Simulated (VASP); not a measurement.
## Run report: HfO2, geometry relaxation (part 1 of 3)

The run: geometry relaxation of HfO2 (12 atoms in the cell). Method and program: Kohn-Sham DFT of a periodic cell, PBE, VASP PAW PBE potentials, recommended, no spin polarisation (VASP 6.6.1).

The structure derives from an entry of the Crystallography Open Database.

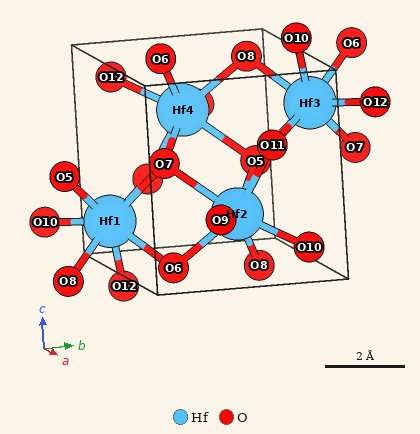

The starting structure (ball-and-stick view of the cell of the calculation, seen slightly off an axis; bonded neighbours outside the cell are drawn too; atoms are numbered from 1 in the order of the input). Near neighbours in the crystal (not all of them lie inside the picture): Hf has 7 O at 2.05 to 2.26 Å; O has 4 Hf at 2.15 to 2.26 Å; O has 3 Hf at 2.05 to 2.14 Å.

INCAR
```
PREC = Accurate ; ENCUT = 600
EDIFF = 1E-7 ; ISMEAR = 0
SIGMA = 0.03 ; LREAL = False
LASPH = True ; NELM = 80
ALGO = Normal ; ISIF = 3
LWAVE = False ; LCHARG = False
GGA = PE ; IBRION = 2
NSW = 90 ; EDIFFG = -0.005
KPAR = 4
```

KPOINTS
```
Automatic mesh
0
Gamma
  6 6 6
```

POSCAR
```
HfO2                                    
1.0
    5.1385688622      0.0000000000     -0.0162253086
    0.0000000000      5.1903901684      0.0000000000
   -0.8787123197      0.0000000000      5.2478846373
  Hf              O             
     4     8
Direct
     0.2758664805592743    0.0426312033992292    0.2079179323316424
     0.7241335194407258    0.5426312033992294    0.2920820676683577
     0.7241335194407258    0.9573687966007706    0.7920820676683575
     0.2758664805592743    0.4573687966007706    0.7079179323316425
     0.4490130411580007    0.7573671380295693    0.4774046861000567
     0.5509869588419992    0.2573671380295696    0.0225953138999432
     0.5509869588419992    0.2426328619704305    0.5225953138999431
     0.4490130411580007    0.7426328619704307    0.9774046861000569
     0.0676668379981065    0.3297082224903846    0.3473261301962670
     0.9323331620018936    0.8297082224903847    0.1526738698037330
     0.9323331620018936    0.6702917775096153    0.6526738698037331
     0.0676668379981065    0.1702917775096154    0.8473261301962669
```

Hardware: 4 threads of Intel Xeon @ 2.90GHz (Ice Lake), 128 GiB of memory available, shared host.

Launch command:
```bash
cat potpaw_PBE.64/Hf_pv/POTCAR potpaw_PBE.64/O/POTCAR > POTCAR
mpirun -np 4 vasp_std > vasp.out
```

OSZICAR
```
N       E                     dE             d eps       ncg     rms          rms(c)
DAV:   1     0.635964750190E+03    0.63596E+03   -0.55029E+04  8320   0.189E+03
DAV:   2    -0.104676984658E+03   -0.74064E+03   -0.72428E+03 10616   0.455E+02
DAV:   3    -0.143310810098E+03   -0.38634E+02   -0.38525E+02  9416   0.947E+01
DAV:   4    -0.143878245909E+03   -0.56744E+00   -0.56633E+00 10208   0.125E+01
DAV:   5    -0.143888326480E+03   -0.10081E-01   -0.10073E-01  9860   0.155E+00    0.106E+02
DAV:   6    -0.122376448381E+03    0.21512E+02   -0.12246E+02  9280   0.452E+01    0.905E+01
DAV:   7    -0.122143612493E+03    0.23284E+00   -0.60347E+00 10216   0.124E+01    0.546E+01
DAV:   8    -0.122129809061E+03    0.13803E-01   -0.60151E-01  9432   0.456E+00    0.108E+01
DAV:   9    -0.122093189318E+03    0.36620E-01   -0.18720E-01 10000   0.230E+00    0.344E+00
DAV:  10    -0.122092419462E+03    0.76986E-03   -0.20130E-02  9840   0.692E-01    0.310E-01
DAV:  11    -0.122092378905E+03    0.40557E-04   -0.17475E-03 10080   0.248E-01    0.203E-01
DAV:  12    -0.122092676091E+03   -0.29719E-03   -0.73110E-04 10180   0.128E-01    0.211E-01
DAV:  13    -0.122092644370E+03    0.31720E-04   -0.29560E-04  9956   0.682E-02    0.742E-02
DAV:  14    -0.122092651767E+03   -0.73967E-05   -0.33574E-05 10036   0.289E-02    0.635E-02
DAV:  15    -0.122092652614E+03   -0.84748E-06   -0.31993E-06 10064   0.850E-03    0.668E-03
DAV:  16    -0.122092652390E+03    0.22414E-06   -0.83765E-07  9328   0.460E-03    0.228E-03
DAV:  17    -0.122092652349E+03    0.41484E-07   -0.16472E-07  5696   0.204E-03
   1 F= -.12209265E+03 E0= -.12209265E+03  d E =-.122093E+03
       N       E                     dE             d eps       ncg     rms          rms(c)
DAV:   1    -0.122092712344E+03   -0.59954E-04   -0.97795E-03  8780   0.531E-01    0.117E-01
DAV:   2    -0.122092691419E+03    0.20925E-04   -0.35299E-04 10176   0.928E-02    0.418E-02
DAV:   3    -0.122092680894E+03    0.10525E-04   -0.12986E-05 10188   0.212E-02    0.216E-02
DAV:   4    -0.122092678465E+03    0.24288E-05   -0.75077E-06 10072   0.147E-02    0.125E-02
DAV:   5    -0.122092678846E+03   -0.38121E-06   -0.14157E-06 10168   0.666E-03    0.649E-03
DAV:   6    -0.122092679022E+03   -0.17570E-06   -0.12310E-07  5272   0.228E-03    0.232E-03
DAV:   7    -0.122092679123E+03   -0.10127E-06   -0.89580E-08  5080   0.139E-03    0.661E-04
DAV:   8    -0.122092679132E+03   -0.90286E-08   -0.10807E-08  5036   0.592E-04
   2 F= -.12209268E+03 E0= -.12209268E+03  d E =-.267834E-04
       N       E                     dE             d eps       ncg     rms          rms(c)
DAV:   1    -0.122092679195E+03   -0.72281E-07   -0.12735E-05  8812   0.192E-02    0.412E-03
DAV:   2    -0.122092679178E+03    0.17659E-07   -0.43614E-07  8992   0.330E-03
   3 F= -.12209268E+03 E0= -.12209268E+03  d E =-.268290E-04
       N       E                     dE             d eps       ncg     rms          rms(c)
DAV:   1    -0.122092691583E+03   -0.12388E-04   -0.66538E-03  8600   0.418E-01    0.679E-02
DAV:   2    -0.122092694977E+03   -0.33941E-05   -0.16534E-04 10124   0.630E-02    0.280E-02
DAV:   3    -0.122092692281E+03    0.26967E-05   -0.51775E-06 10644   0.130E-02    0.149E-02
DAV:   4    -0.122092691515E+03    0.76540E-06   -0.22712E-06 10232   0.830E-03    0.657E-03
DAV:   5    -0.122092691379E+03    0.13656E-06   -0.34852E-07  8368   0.291E-03    0.416E-03
DAV:   6    -0.122092691246E+03    0.13293E-06   -0.32838E-08  5044   0.118E-03    0.933E-04
DAV:   7    -0.122092691200E+03    0.45820E-07   -0.86235E-09  4976   0.570E-04
   4 F= -.12209269E+03 E0= -.12209269E+03  d E =-.120221E-04
```

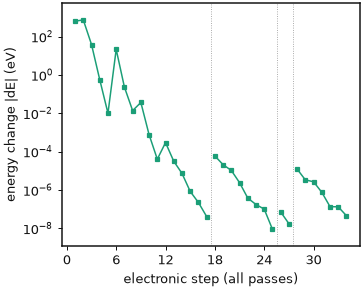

Convergence of the self-consistent field: energy change |dE| against the electronic step. Each stretch between dotted lines is the SCF of one geometry step of a relaxation. The 4 ionic steps take 2 to 17 electronic steps each. The density is held fixed in the first few steps, and dE rises again when its update begins.

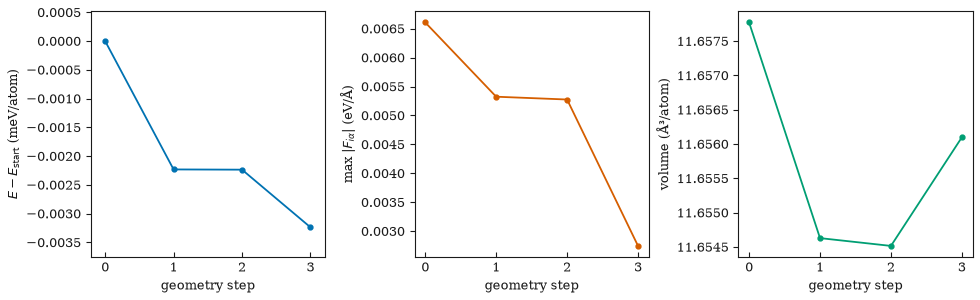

Progress of the relaxation, step by step (steps are counted from 0). No atom moves by more than 0.005 Å relative to the cell. The space group stays P2_1/c (No. 14). Over 3 geometry steps the energy falls by next to nothing (0.0 meV per atom). The largest force component goes from 0.0066 to 0.0027 eV/Å. (Atoms are counted from 1 in the order of the input.)

Parts of OUTCAR
```
PREC = Accurate
   ENCUT = 600
   EDIFF = 1E-7
   ISMEAR = 0
   LREAL = False
   LASPH = True
   NELM = 80
   ISIF = 3
   GGA = PE
   IBRION = 2
   NSW = 90
   EDIFFG = -0.005

 ion  position               nearest neighbor table
   1  0.276  0.043  0.208-   9 2.05  10 2.06  12 2.14   5 2.15   6 2.16   7 2.25   8 2.26   3 3.32
                             4 3.42   4 3.42   2 3.45   2 3.45   3 3.48   3 3.57
   2  0.724  0.543  0.292-  10 2.05   9 2.06  11 2.14   6 2.15   5 2.16   8 2.25   7 2.26   4 3.32
                             3 3.42   3 3.42   1 3.45   1 3.45   4 3.48   4 3.57
   3  0.724  0.957  0.792-  11 2.05  12 2.06  10 2.14   7 2.15   8 2.16   5 2.25   6 2.26   1 3.32
                             2 3.42   2 3.42   4 3.45   4 3.45   1 3.48   1 3.57
   4  0.276  0.457  0.708-  12 2.05  11 2.06   9 2.14   8 2.15   7 2.16   6 2.25   5 2.26   2 3.32
                             1 3.42   1 3.42   3 3.45   3 3.45   2 3.48   2 3.57
   5  0.449  0.757  0.477-   1 2.15   2 2.16   3 2.25   4 2.26
   6  0.551  0.257  0.023-   2 2.15   1 2.16   4 2.25   3 2.26
   7  0.551  0.243  0.523-   3 2.15   4 2.16   1 2.25   2 2.26
   8  0.449  0.743  0.977-   4 2.15   3 2.16   2 2.25   1 2.26
   9  0.068  0.330  0.347-   1 2.05   2 2.06   4 2.14
  10  0.932  0.830  0.153-   2 2.05   1 2.06   3 2.14
  11  0.932  0.670  0.653-   3 2.05   4 2.06   2 2.14
  12  0.068  0.170  0.847-   4 2.05   3 2.06   1 2.14

  LATTYP: Found a simple monoclinic cell.
 ALAT       =     5.1385944783
 B/A-ratio  =     1.0100797388
 C/A-ratio  =     1.0354859618
 COS(beta)  =    -0.1682555947

  Lattice vectors:

 A1 = (   5.1385688622,   0.0000000000,  -0.0162253086)
 A2 = (   0.0000000000,   5.1903901684,   0.0000000000)
 A3 = (  -0.8787123197,   0.0000000000,   5.2478846373)

Analysis of symmetry for initial positions (statically):
=====================================================================
 Subroutine PRICEL returns:
 Original cell was already a primitive cell.

 Routine SETGRP: Setting up the symmetry group for a
 simple monoclinic supercell.

 Subroutine GETGRP returns: Found  4 space group operations
 (whereof  2 operations were pure point group operations)
 out of a pool of  4 trial point group operations.

The static configuration has the point symmetry S_2 .
 The point group associated with its full space group is C_2h.

Analysis of symmetry for dynamics (positions and initial velocities):
=====================================================================
 Subroutine PRICEL returns:
 Original cell was already a primitive cell.

 Routine SETGRP: Setting up the symmetry group for a
 simple monoclinic supercell.

 Subroutine GETGRP returns: Found  4 space group operations
 (whereof  2 operations were pure point group operations)
 out of a pool of  4 trial point group operations.

The dynamic configuration has the point symmetry S_2 .
 The point group associated with its full space group is C_2h.

 Subroutine INISYM returns: Found  4 space group operations
 (whereof  2 operations are pure point group operations),
 and found     1 'primitive' translations

----------------------------------------------------------------------------------------

                                     Primitive cell

  volume of cell :     139.8933

  direct lattice vectors                    reciprocal lattice vectors
     5.138568862  0.000000000 -0.016225309     0.194709658  0.000000000  0.032602427
     0.000000000  5.190390168  0.000000000     0.000000000  0.192663743  0.000000000
    -0.878712320  0.000000000  5.247884637     0.000602000  0.000000000  0.190653769

  length of vectors
     5.138594478  5.190390168  5.320942445     0.197420285  0.192663743  0.190654719

  position of ions in fractional coordinates (direct lattice)
     0.275866481  0.042631203  0.207917932
     0.724133519  0.542631203  0.292082068
     0.724133519  0.957368797  0.792082068
     0.275866481  0.457368797  0.707917932
     0.449013041  0.757367138  0.477404686
     0.550986959  0.257367138  0.022595314
     0.550986959  0.242632862  0.522595314
     0.449013041  0.742632862  0.977404686
     0.067666838  0.329708222  0.347326130
     0.932333162  0.829708222  0.152673870
     0.932333162  0.670291778  0.652673870
     0.067666838  0.170291778  0.847326130

  ion indices of the primitive-cell ions
   primitive index   ion index
                 1           1
                 2           2
                 3           3
                 4           4
                 5           5
                 6           6
                 7           7
                 8           8
                 9           9
                10          10
                11          11
                12          12

----------------------------------------------------------------------------------------

 KPOINTS: Automatic mesh

Automatic generation of k-mesh.
 Grid dimensions read from file:
 generate k-points for:    6    6    6

 Generating k-lattice:

  Cartesian coordinates                     Fractional coordinates (reciprocal lattice)
     0.032451610  0.000000000  0.005433738     0.166666667  0.000000000 -0.000000000
     0.000000000  0.032110624  0.000000000     0.000000000  0.166666667  0.000000000
     0.000100333  0.000000000  0.031775628     0.000000000  0.000000000  0.166666667

  Length of vectors
     0.032903381  0.032110624  0.031775787

  Shift w.r.t. Gamma in fractional coordinates (k-lattice)
     0.000000000  0.000000000  0.000000000

 Subroutine IBZKPT returns following result:
 ===========================================

 Found     80 irreducible k-points:

 Following reciprocal coordinates:
            Coordinates               Weight
  0.000000  0.000000  0.000000      1.000000
  0.166667  0.000000  0.000000      2.000000
  0.333333  0.000000  0.000000      2.000000
  0.500000  0.000000  0.000000      1.000000
  0.000000  0.166667  0.000000      2.000000
  0.166667  0.166667  0.000000      4.000000
  0.333333  0.166667  0.000000      4.000000
  0.500000  0.166667  0.000000      2.000000
  0.000000  0.333333  0.000000      2.000000
  0.166667  0.333333  0.000000      4.000000
  0.333333  0.333333  0.000000      4.000000
  0.500000  0.333333  0.000000      2.000000
  0.000000  0.500000  0.000000      1.000000
  0.166667  0.500000  0.000000      2.000000
  0.333333  0.500000  0.000000      2.000000
  0.500000  0.500000  0.000000      1.000000
  0.000000  0.000000  0.166667      2.000000
  0.166667  0.000000  0.166667      2.000000
  0.333333  0.000000  0.166667      2.000000
  0.500000  0.000000  0.166667      2.000000
 -0.333333  0.000000  0.166667      2.000000
 -0.166667  0.000000  0.166667      2.000000
  0.000000  0.166667  0.166667      4.000000
  0.166667  0.166667  0.166667      4.000000
 [... further k-points ...]
```

Cost: the PBE cell relaxation behind this (12 atoms in its input) took 8.6 min on 4 MPI ranks of Intel Xeon Platinum 8375C (Ice Lake). The machine was shared with other jobs.
